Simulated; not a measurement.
# TiCo3: properties at the relaxed cell

Aim: for TiCo3, compute bands, density of states and charges, compare with the cell as listed and measure the bulk modulus from energies at several volumes.

Method: DFT PBE, scalar-relativistic, plane waves, PAW.

1 further run of the same task is left out (set aside as unsound or not needed).

## Step 1: The starting structure

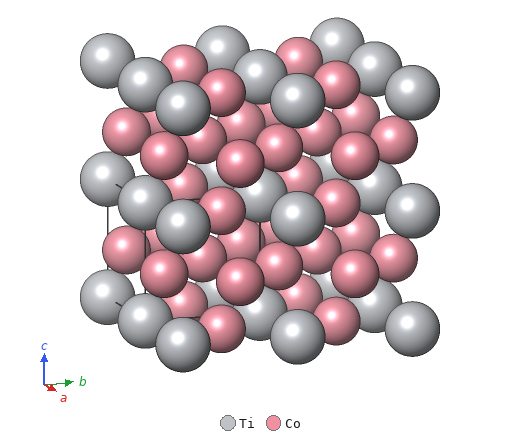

The starting structure, seen slightly off an axis (titanium light grey, cobalt pink). 2×2×2 cells are drawn. Atoms on the faces are drawn again on the opposite ones.

As a file:

```
CELL_PARAMETERS angstrom
3.60470 0.00000 0.00000
0.00000 3.60470 0.00000
0.00000 0.00000 3.60470
ATOMIC_POSITIONS crystal
Ti 0.00000 0.00000 0.00000
Co 0.00000 0.50000 0.50000
Co 0.50000 0.00000 0.50000
Co 0.50000 0.50000 0.00000
```

It is the result of an earlier relaxation at this level (volume 11.71 Å³/atom; gap on the mesh: none (metal), site moments up to 1.1 μB).

## Step 2: Electronic structure at the relaxed geometry

The input, input.yaml:

```yaml
crystal:
  lattice:
    - [3.6046973553, 0.0, 0.0]
    - [0.0, 3.6046973553, 0.0]
    - [0.0, 0.0, 3.6046973553]
  atoms:
    - { symbol: Ti, position: [0.0, 0.0, 0.0], spin: -0.43 }
    - { symbol: Co, position: [0.0, 0.5, 0.5], spin: 1.22 }
    - { symbol: Co, position: [0.5, 0.0, 0.5], spin: 1.22 }
    - { symbol: Co, position: [0.5, 0.5, 0.0], spin: 1.22 }
basis:
  ecutwfc: 420
kpoints:
  mp_grid: { grid: [12, 12, 12] }
  band_path:
    path:
      - [[0.0, 0.0, 0.0], [0.0, 0.5, 0.0], [0.5, 0.5, 0.0], [0.0, 0.0, 0.0], [0.5, 0.5, 0.5], [0.0, 0.5, 0.0]]
      - [[0.5, 0.5, 0.5], [0.5, 0.5, 0.0]]
    npoints: 14
hamiltonian:
  xc: pbe
scf:
  occupations: { method: gaussian, width: 0.1 }
  n_extra_bands: 10
output:
  forces: true
  stress: true
  eigenvalues: true
  populations: true
  dos: { projected: true, de: 0.02, nscf_kmesh: { grid: [18, 18, 18] } }
  bader: true
  write_density: true
  write_potential: true
  elf: true
  volumetric_format: npy
magnetization:
  spin_polarized: true
checkpoint:
  read: start.run
  write: ck
  compress: false
  write_wavefunctions: false
  write_every: 100000
```

Started as:

```sh
dft run input.yaml --threads 1 --pin off --max-ram 2560MiB --backend cpu --events-out ev --progress --plain --runs-dir out
```

The log of the run (excerpt; [...] marks lines left out):

```text
Warning: checkpoint.read: spin seed differs: saved 8498455497f6…, current b955742b4c1a…; the loaded state replaces the seed-built initial guess (but the starting_ns of a DFT+U solve that opens without the state's occupation matrices), so the run may converge into the producing seed's [...]
Warning: RAYON_NUM_THREADS=1 ignored (pool sized by the plan → 1); use --threads N
scf.n_extra_bands = 10 over 32 filled bands (N_el = 63.0): the run solves 42 bands
[...]
Pseudopotentials: kind: paw
Pseudopotential: Ti, paw, valence charge 12, recommended cutoff 420 eV (normal), Ti.paw
Pseudopotential: Co, paw, valence charge 17, recommended cutoff 420 eV (normal), Co.paw
Functional definition: PBE
[...]
Crystal: 4 atoms, lattice volume = 46.839 Å³
Basis set: ecut = 420 eV, 925 PW (Γ), exchange–correlation on 50×50×50 points (8 copies of the dense FFT grid, shifted against one another)
Bands: 42, of which v1, the nominal top of the filled ones, is band 32 counted from 1 (31 counted from 0)
Symmetry: 48 space group operations
Space group: Pm-3m (ITA 221), of the structure as read, at distance tolerance 3.6e-5 Å
Magnetic group: BNS 221.92 (UNI 1594), of the structure as read, at distance tolerance 3.6e-5 Å
k-points: 84 of 1728
[...]
Starting moments: Σ|m| = 4.09 μB on 4 of 4 sites; this step starts from the density that it was given
[...]
SCF iter   1: F=—  HF=-17879.176219 eV  |F-HF|=—  |Δ(HF+E_count)|=         —  Δρ=2.91e-7 (↑2.91e-7 ↓2.90e-7)  dr2=1.26e-10  dr2_m=4.03e-12  M=2.679 μB ∫|m|=3.997 μB  β_m=0.30  ethr=8.32e-9  ⟨swp⟩=4.0  Hψ=45874  notcnv=0
[...]
NSCF: frozen V_eff on 86 k-points
NSCF: frozen V_eff on 220 k-points
SCF converged after 2 iterations
Magnetization: 2.6787 μB (32.8394 up, 30.1606 down)
Absolute magnetization: 3.9977 μB (∫|ρ↑−ρ↓|, with the PAW one-centre terms)
Spin contamination: 0.1768 ħ² per cell (⟨S²⟩ above its minimum at these occupations)
Per-site moments (μB) at R_I (Å): [(-0.38936004483571357, 1.0514237019238604), (1.106681817732492, 1.0514237019238604), (1.1066818177324924, 1.0514237019238604), (1.106681817732492, 1.0514237019238604)]
Free energy (F): -17879.176219 eV
[...]
E sigma→0 (E₀):  -17879.164944 eV
Entropy (-TS):   -0.022551 eV (-5.638 meV/atom)
Fermi energy:    17.858361 eV
[...]
--- Forces (eV/Å), atoms counted from 1 ---
  atom   1  Ti    -0.00000000    -0.00000000     0.00000000
  atom   2  Co     0.00000000     0.00000000     0.00000000
  atom   3  Co     0.00000000    -0.00000000    -0.00000000
  atom   4  Co     0.00000000    -0.00000000    -0.00000000
[...]
--- Stress (GPa, compression-positive) ---
        0.003090      -0.000000      -0.000000
        0.000000       0.003090       0.000000
        0.000000       0.000000       0.003090
  P = ⅓ Tr σ = 0.0031 GPa (0.031 kbar)
--- Band table (eV; the first three rows and the last of 168) ---
[...]
--- Löwdin populations: 4 sites ---
  site symbol       q [e]    m [muB]
     0     Ti     11.8875    -0.5274
     1     Co     16.7862     1.1134
     2     Co     16.7862     1.1134
     3     Co     16.7862     1.1134
  spilling = 0.011967 (of n_electrons = 63.000000)
--- Bader charges: 4 sites ---
  site symbol  charge [e]  shift [e]    m [muB]
     0     Ti      1.2781     0.0044    -0.4490
     1     Co     -0.4260     0.0015     1.0426
     2     Co     -0.4260     0.0015     1.0426
     3     Co     -0.4260     0.0015     1.0426
  estimated error of the sums over rays = 3.1e-4 e
```

Run time: 95 s. Hardware: 1 thread of Intel Xeon Platinum 8259CL at 2.50GHz (Skylake/Cascade Lake), shared host; peak memory 0.64 GiB.

start.run is the saved state of the run that this one goes on from.

Site by site:

| atom | moment in the atom's sphere (μB) | Löwdin electrons | Bader charge (e) | Bader volume (Å³) |
| --- | --- | --- | --- | --- |
| Ti1 | -0.39 | 11.89 | +1.28 | 9.2 |
| Co2 | 1.11 | 16.79 | -0.43 | 12.5 |
| Co3 | 1.11 | 16.79 | -0.43 | 12.5 |
| Co4 | 1.11 | 16.79 | -0.43 | 12.5 |

The Löwdin counts miss 0.75 of the 63 electrons, which the atomic orbitals do not span, so they are no charges.

bands.tsv at the labelled points (eV, zero at the Fermi level; the bands nearest the Fermi level):

| point | band 32 up | band 29 dn | band 33 up | band 30 dn | band 31 dn | band 32 dn | band 33 dn | band 34 up |
| --- | --- | --- | --- | --- | --- | --- | --- | --- |
| Γ | -0.07 | 1.03 | 2.15 | 1.16 | 1.16 | 1.16 | 2.58 | 2.15 |
| X | -0.78 | -0.23 | -0.07 | -0.23 | 0.02 | 0.61 | 1.09 | 1.06 |
| M | -1.04 | -0.33 | -0.94 | -0.30 | -0.30 | -0.11 | 0.11 | 1.47 |
| Γ | -0.07 | 1.03 | 2.15 | 1.16 | 1.16 | 1.16 | 2.58 | 2.15 |
| R | -0.28 | -0.24 | 0.63 | 0.47 | 0.47 | 0.47 | 0.99 | 0.63 |
| X | -0.78 | -0.23 | -0.07 | -0.23 | 0.02 | 0.61 | 1.09 | 1.06 |
| R | -0.28 | -0.24 | 0.63 | 0.47 | 0.47 | 0.47 | 0.99 | 0.63 |
| M | -1.04 | -0.33 | -0.94 | -0.30 | -0.30 | -0.11 | 0.11 | 1.47 |

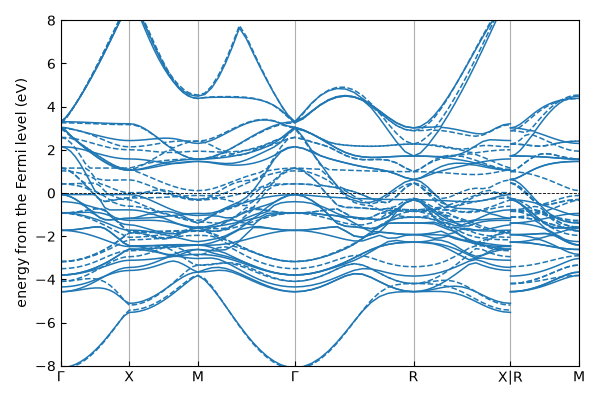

Bands along the path. Spin down is dashed. Deeper bands lie below the window drawn.

States per cell in windows of 1 eV, from dos.tsv and pdos.tsv (zero at the Fermi level):

```csv
from,to,total,Ti 3d,Co 4s,Co 3d
-8,-7,0.21,0.00,0.12,0.00
-7,-6,0.41,0.01,0.26,0.01
-6,-5,0.69,0.03,0.45,0.06
-5,-4,1.93,0.28,0.67,0.78
-4,-3,5.04,0.66,0.51,3.60
-3,-2,6.82,0.66,0.16,5.71
-2,-1,8.97,0.67,0.21,7.75
-1,0,6.94,0.66,0.14,5.76
0,1,2.76,0.17,0.05,2.40
1,2,5.79,3.05,0.36,2.10
2,3,3.52,2.09,0.24,1.01
3,4,1.21,0.64,0.16,0.18
4,5,1.46,0.45,0.22,0.16
5,6,1.11,0.20,0.19,0.09
```

A further 32 or so states lie below the table's range.

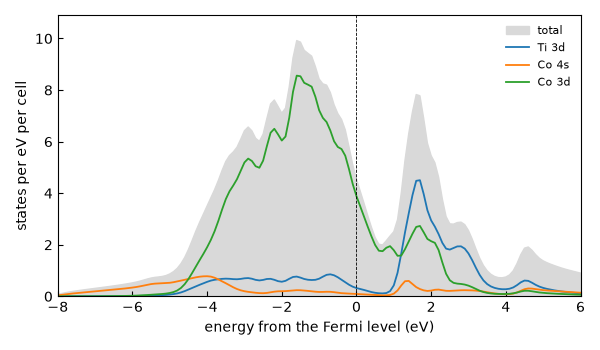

Total and projected density of states, smoothed over about 0.40 eV.

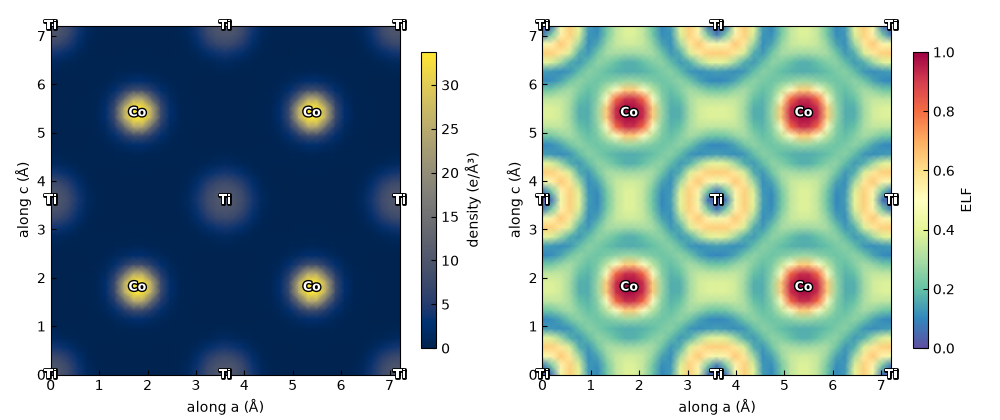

Density (left) and ELF (right) in a lattice plane of the grid's cell (edges 3.60 and 3.60 Å, at 0.000 of the third edge), which holds Ti and Co. Only atoms in the plane are labelled; the density scale stops at 33.75 e/Å³. Both are smooth fields of the valence electrons: close to the nuclei they are not physical.

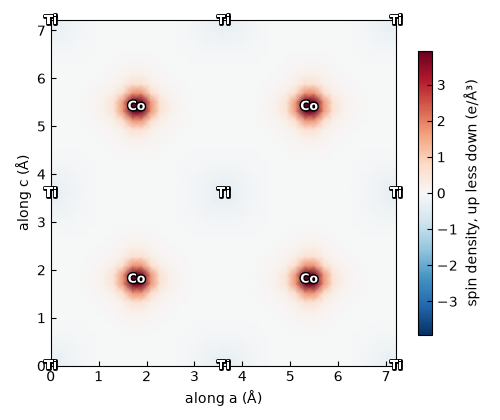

Spin density in a lattice plane of the grid's cell (edges 3.60 and 3.60 Å, at 0.000 of the third edge), which holds Ti and Co.

## Step 3: Back to the database's cell

The input, input.yaml:

```yaml
crystal:
  lattice:
    - [3.571, 0.0, 0.0]
    - [0.0, 3.571, 0.0]
    - [0.0, 0.0, 3.571]
  atoms:
    - { symbol: Ti, position: [0.0, 0.0, 0.0], spin: -0.43 }
    - { symbol: Co, position: [0.0, 0.5, 0.5], spin: 1.22 }
    - { symbol: Co, position: [0.5, 0.0, 0.5], spin: 1.22 }
    - { symbol: Co, position: [0.5, 0.5, 0.0], spin: 1.22 }
basis:
  ecutwfc: 420
kpoints:
  mp_grid: { grid: [12, 12, 12] }
hamiltonian:
  xc: pbe
scf:
  occupations: { method: gaussian, width: 0.1 }
output:
  forces: true
  stress: true
  eigenvalues: true
  populations: true
magnetization:
  spin_polarized: true
```

Started as:

```sh
dft run input.yaml --threads 1 --pin off --max-ram 2560MiB --backend cpu --events-out ev --progress --plain --runs-dir out
```

The log of the run (excerpt; [...] marks lines left out):

```text
[...]
SCF converged after 15 iterations
Magnetization: 2.6085 μB (32.8042 up, 30.1958 down)
Absolute magnetization: 3.8056 μB (∫|ρ↑−ρ↓|, with the PAW one-centre terms)
Spin contamination: 0.1514 ħ² per cell (⟨S²⟩ above its minimum at these occupations)
Per-site moments (μB) at R_I (Å): [(-0.3539931679172152, 1.0415948051920791), (1.0635805596023127, 1.0415948051920791), (1.0635805596023145, 1.0415948051920791), (1.0635805596023145, 1.0415948051920791)]
Free energy (F): -17879.153171 eV
[...]
E sigma→0 (E₀):  -17879.141442 eV
Entropy (-TS):   -0.023458 eV (-5.864 meV/atom)
Fermi energy:    18.443451 eV
[...]
--- Forces (eV/Å), atoms counted from 1 ---
  atom   1  Ti    -0.00000000     0.00000000     0.00000000
  atom   2  Co     0.00000000     0.00000000     0.00000000
  atom   3  Co     0.00000000    -0.00000000     0.00000000
  atom   4  Co    -0.00000000     0.00000000     0.00000000
[...]
--- Stress (GPa, compression-positive) ---
        5.789312       0.000000       0.000000
        0.000000       5.789312       0.000000
        0.000000       0.000000       5.789312
  P = ⅓ Tr σ = 5.7893 GPa (57.893 kbar)
--- Band table (eV; the first three rows and the last of 168) ---
[...]
--- Löwdin populations: 4 sites ---
  site symbol       q [e]    m [muB]
     0     Ti     11.8980    -0.4794
     1     Co     16.7866     1.0697
     2     Co     16.7866     1.0697
     3     Co     16.7866     1.0697
  spilling = 0.011784 (of n_electrons = 63.000000)
```

Wall time 36 s (1 thread of Intel Xeon Platinum 8259CL at 2.50GHz (Skylake/Cascade Lake), shared host); peak memory 0.62 GiB.

Site by site:

| atom | moment in the atom's sphere (μB) | Löwdin electrons |
| --- | --- | --- |
| Ti1 | -0.35 | 11.90 |
| Co2 | 1.06 | 16.79 |
| Co3 | 1.06 | 16.79 |
| Co4 | 1.06 | 16.79 |

The Löwdin counts miss 0.74 of the 63 electrons, which the atomic orbitals do not span, so they are no charges.

## Step 4: Volume × 0.97

Edit input.yaml of step 3 so:

```diff
@@ -2,5 +2,5 @@
   lattice:
-    - [3.571, 0.0, 0.0]
-    - [0.0, 3.571, 0.0]
-    - [0.0, 0.0, 3.571]
+    - [3.5682837814, 0.0, 0.0]
+    - [0.0, 3.5682837814, 0.0]
+    - [0.0, 0.0, 3.5682837814]
   atoms:
```

Started as:

```sh
dft run input.yaml --threads 1 --pin off --max-ram 2560MiB --backend cpu --events-out ev --progress --plain --runs-dir out
```

The log of the run (excerpt; [...] marks lines left out):

```text
Warning: RAYON_NUM_THREADS=1 ignored (pool sized by the plan → 1); use --threads N
[...]
[... 4 set-up lines as earlier in the session ...]
[...]
Crystal: 4 atoms, lattice volume = 45.434 Å³
Basis set: ecut = 420 eV, 895 PW (Γ), exchange–correlation on 48×48×48 points (8 copies of the dense FFT grid, shifted against one another)
Bands: 41, of which v1, the nominal top of the filled ones, is band 32 counted from 1 (31 counted from 0)
[... 2 set-up lines as earlier in the session ...]
Magnetic group: BNS 221.92 (UNI 1594), of the structure as read, at distance tolerance 3.6e-5 Å
k-points: 84 of 1728
[...]
Starting moments: Σ|m| = 4.09 μB on 4 of 4 sites
[...]
Free energy (F): -17879.149248 eV
[...]
E sigma→0 (E₀):  -17879.137432 eV
Entropy (-TS):   -0.023632 eV (-5.908 meV/atom)
Fermi energy:    18.491112 eV
[...]
--- Forces (eV/Å), atoms counted from 1 ---
  atom   1  Ti    -0.00000000     0.00000000    -0.00000000
  atom   2  Co     0.00000000     0.00000000     0.00000000
  atom   3  Co    -0.00000000    -0.00000000     0.00000000
  atom   4  Co     0.00000000    -0.00000000     0.00000000
[...]
--- Stress (GPa, compression-positive) ---
        6.275359       0.000000       0.000000
        0.000000       6.275359       0.000000
        0.000000       0.000000       6.275359
  P = ⅓ Tr σ = 6.2754 GPa (62.754 kbar)
--- Band table (eV; the first three rows and the last of 168) ---
[...]
--- Löwdin populations: 4 sites ---
  site symbol       q [e]    m [muB]
     0     Ti     11.8988    -0.4747
     1     Co     16.7866     1.0643
     2     Co     16.7866     1.0643
     3     Co     16.7866     1.0643
  spilling = 0.011768 (of n_electrons = 63.000000)
```

It took 35 s on 1 thread of Intel Xeon Platinum 8259CL at 2.50GHz (Skylake/Cascade Lake), shared host; peak memory 0.62 GiB.

Site by site:

| atom | moment in the atom's sphere (μB) | Löwdin electrons |
| --- | --- | --- |
| Ti1 | -0.35 | 11.90 |
| Co2 | 1.06 | 16.79 |
| Co3 | 1.06 | 16.79 |
| Co4 | 1.06 | 16.79 |

The Löwdin counts miss 0.74 of the 63 electrons, which the atomic orbitals do not span, so they are no charges.

## Step 5: Volume × 1.03

Edit input.yaml of step 4 so:

```diff
@@ -2,5 +2,5 @@
   lattice:
-    - [3.5682837814, 0.0, 0.0]
-    - [0.0, 3.5682837814, 0.0]
-    - [0.0, 0.0, 3.5682837814]
+    - [3.6403897494, 0.0, 0.0]
+    - [0.0, 3.6403897494, 0.0]
+    - [0.0, 0.0, 3.6403897494]
   atoms:
```

Started as:

```sh
dft run input.yaml --threads 1 --pin off --max-ram 2560MiB --backend cpu --events-out ev --progress --plain --runs-dir out
```

The log of the run (excerpt; [...] marks lines left out):

```text
[...]
SCF converged after 12 iterations
Magnetization: 2.7163 μB (32.8582 up, 30.1418 down)
Absolute magnetization: 4.1471 μB (∫|ρ↑−ρ↓|, with the PAW one-centre terms)
Spin contamination: 0.2020 ħ² per cell (⟨S²⟩ above its minimum at these occupations)
Per-site moments (μB) at R_I (Å): [(-0.4225412922020459, 1.0618345146596289), (1.1370257491617946, 1.0618345146596289), (1.1370257491617954, 1.0618345146596289), (1.1370257491617946, 1.0618345146596289)]
Free energy (F): -17879.151703 eV
[...]
E sigma→0 (E₀):  -17879.140159 eV
Entropy (-TS):   -0.023089 eV (-5.772 meV/atom)
Fermi energy:    17.256965 eV
[...]
--- Forces (eV/Å), atoms counted from 1 ---
  atom   1  Ti    -0.00000000     0.00000000     0.00000000
  atom   2  Co     0.00000000    -0.00000000    -0.00000000
  atom   3  Co     0.00000000    -0.00000000    -0.00000000
  atom   4  Co     0.00000000    -0.00000000     0.00000000
[...]
--- Stress (GPa, compression-positive) ---
       -5.436511       0.000000       0.000000
       -0.000000      -5.436511       0.000000
       -0.000000       0.000000      -5.436511
  P = ⅓ Tr σ = -5.4365 GPa (-54.365 kbar)
--- Band table (eV; the first three rows and the last of 168) ---
[...]
--- Löwdin populations: 4 sites ---
  site symbol       q [e]    m [muB]
     0     Ti     11.8768    -0.5712
     1     Co     16.7859     1.1444
     2     Co     16.7859     1.1444
     3     Co     16.7859     1.1444
  spilling = 0.012152 (of n_electrons = 63.000000)
```

Wall time 37 s (1 thread of Intel Xeon Platinum 8259CL at 2.50GHz (Skylake/Cascade Lake), shared host); peak memory 0.63 GiB.

## Step 6: Point at V/V0 = 0.94

Edit input.yaml of step 5 so:

```diff
@@ -2,5 +2,5 @@
   lattice:
-    - [3.6403897494, 0.0, 0.0]
-    - [0.0, 3.6403897494, 0.0]
-    - [0.0, 0.0, 3.6403897494]
+    - [3.5311114554, 0.0, 0.0]
+    - [0.0, 3.5311114554, 0.0]
+    - [0.0, 0.0, 3.5311114554]
   atoms:
```

Started as:

```sh
dft run input.yaml --threads 1 --pin off --max-ram 2560MiB --backend cpu --events-out ev --progress --plain --runs-dir out
```

The log of the run (excerpt; [...] marks lines left out):

```text
Warning: RAYON_NUM_THREADS=1 ignored (pool sized by the plan → 1); use --threads N
[...]
[... 4 set-up lines as earlier in the session ...]
[...]
Crystal: 4 atoms, lattice volume = 44.029 Å³
Basis set: ecut = 420 eV, 847 PW (Γ), exchange–correlation on 48×48×48 points (8 copies of the dense FFT grid, shifted against one another)
Bands: 41, of which v1, the nominal top of the filled ones, is band 32 counted from 1 (31 counted from 0)
[... 1 set-up line as earlier in the session ...]
Space group: Pm-3m (ITA 221), of the structure as read, at distance tolerance 3.5e-5 Å
Magnetic group: BNS 221.92 (UNI 1594), of the structure as read, at distance tolerance 3.5e-5 Å
k-points: 84 of 1728
[...]
Starting moments: Σ|m| = 4.09 μB on 4 of 4 sites
[...]
Free energy (F): -17879.085624 eV
[...]
E sigma→0 (E₀):  -17879.072783 eV
Entropy (-TS):   -0.025682 eV (-6.420 meV/atom)
Fermi energy:    19.035219 eV
[...]
--- Forces (eV/Å), atoms counted from 1 ---
  atom   1  Ti    -0.00000000     0.00000000    -0.00000000
  atom   2  Co     0.00000000    -0.00000000     0.00000000
  atom   3  Co    -0.00000000    -0.00000000     0.00000000
  atom   4  Co     0.00000000     0.00000000     0.00000000
[...]
--- Stress (GPa, compression-positive) ---
        9.186471      -0.000000       0.000000
       -0.000000       9.186471       0.000000
        0.000000       0.000000       9.186471
  P = ⅓ Tr σ = 9.1865 GPa (91.865 kbar)
--- Band table (eV; the first three rows and the last of 168) ---
[...]
--- Löwdin populations: 4 sites ---
  site symbol       q [e]    m [muB]
     0     Ti     11.8980    -0.0970
     1     Co     16.7956     0.2626
     2     Co     16.7956     0.2626
     3     Co     16.7956     0.2626
  spilling = 0.011350 (of n_electrons = 63.000000)
```

Wall time 1.8 min (1 thread of Intel Xeon Platinum 8259CL at 2.50GHz (Skylake/Cascade Lake), shared host); peak memory 1.2 GiB.

Per atom:

| atom | moment in the atom's sphere (μB) | Löwdin electrons |
| --- | --- | --- |
| Ti1 | -0.08 | 11.90 |
| Co2 | 0.26 | 16.80 |
| Co3 | 0.26 | 16.80 |
| Co4 | 0.26 | 16.80 |

The Löwdin counts miss 0.72 of the 63 electrons, which the atomic orbitals do not span, so they are no charges.

## Step 7: Point at V/V0 = 1.06

Edit input.yaml of step 6 so:

```diff
@@ -2,5 +2,5 @@
   lattice:
-    - [3.5311114554, 0.0, 0.0]
-    - [0.0, 3.5311114554, 0.0]
-    - [0.0, 0.0, 3.5311114554]
+    - [3.6753956444, 0.0, 0.0]
+    - [0.0, 3.6753956444, 0.0]
+    - [0.0, 0.0, 3.6753956444]
   atoms:
```

Started as:

```sh
dft run input.yaml --threads 1 --pin off --max-ram 2560MiB --backend cpu --events-out ev --progress --plain --runs-dir out
```

The log of the run (excerpt; [...] marks lines left out):

```text
Warning: RAYON_NUM_THREADS=1 ignored (pool sized by the plan → 1); use --threads N
[...]
[... 4 set-up lines as earlier in the session ...]
[...]
Crystal: 4 atoms, lattice volume = 49.649 Å³
Basis set: ecut = 420 eV, 949 PW (Γ), exchange–correlation on 50×50×50 points (8 copies of the dense FFT grid, shifted against one another)
Bands: 41, of which v1, the nominal top of the filled ones, is band 32 counted from 1 (31 counted from 0)
[... 1 set-up line as earlier in the session ...]
Space group: Pm-3m (ITA 221), of the structure as read, at distance tolerance 3.7e-5 Å
Magnetic group: BNS 221.92 (UNI 1594), of the structure as read, at distance tolerance 3.7e-5 Å
k-points: 84 of 1728
[...]
Starting moments: Σ|m| = 4.09 μB on 4 of 4 sites
[...]
Free energy (F): -17879.083249 eV
[...]
E sigma→0 (E₀):  -17879.071386 eV
Entropy (-TS):   -0.023724 eV (-5.931 meV/atom)
Fermi energy:    16.688145 eV
[...]
--- Forces (eV/Å), atoms counted from 1 ---
  atom   1  Ti    -0.00000000    -0.00000000     0.00000000
  atom   2  Co     0.00000000     0.00000000     0.00000000
  atom   3  Co     0.00000000    -0.00000000     0.00000000
  atom   4  Co     0.00000000     0.00000000     0.00000000
[...]
--- Stress (GPa, compression-positive) ---
      -10.043044       0.000000       0.000000
        0.000000     -10.043044       0.000000
        0.000000       0.000000     -10.043044
  P = ⅓ Tr σ = -10.0430 GPa (-100.430 kbar)
--- Band table (eV; the first three rows and the last of 168) ---
[...]
--- Löwdin populations: 4 sites ---
  site symbol       q [e]    m [muB]
     0     Ti     11.8668    -0.6147
     1     Co     16.7855     1.1742
     2     Co     16.7855     1.1742
     3     Co     16.7855     1.1742
  spilling = 0.012331 (of n_electrons = 63.000000)
```

Wall time 39 s (1 thread of Intel Xeon Platinum 8259CL at 2.50GHz (Skylake/Cascade Lake), shared host); peak memory 0.64 GiB.

Site by site:

| atom | moment in the atom's sphere (μB) | Löwdin electrons |
| --- | --- | --- |
| Ti1 | -0.46 | 11.87 |
| Co2 | 1.17 | 16.79 |
| Co3 | 1.17 | 16.79 |
| Co4 | 1.17 | 16.79 |

The Löwdin counts miss 0.78 of the 63 electrons, which the atomic orbitals do not span, so they are no charges.

(Continued in part 2 of 2.)
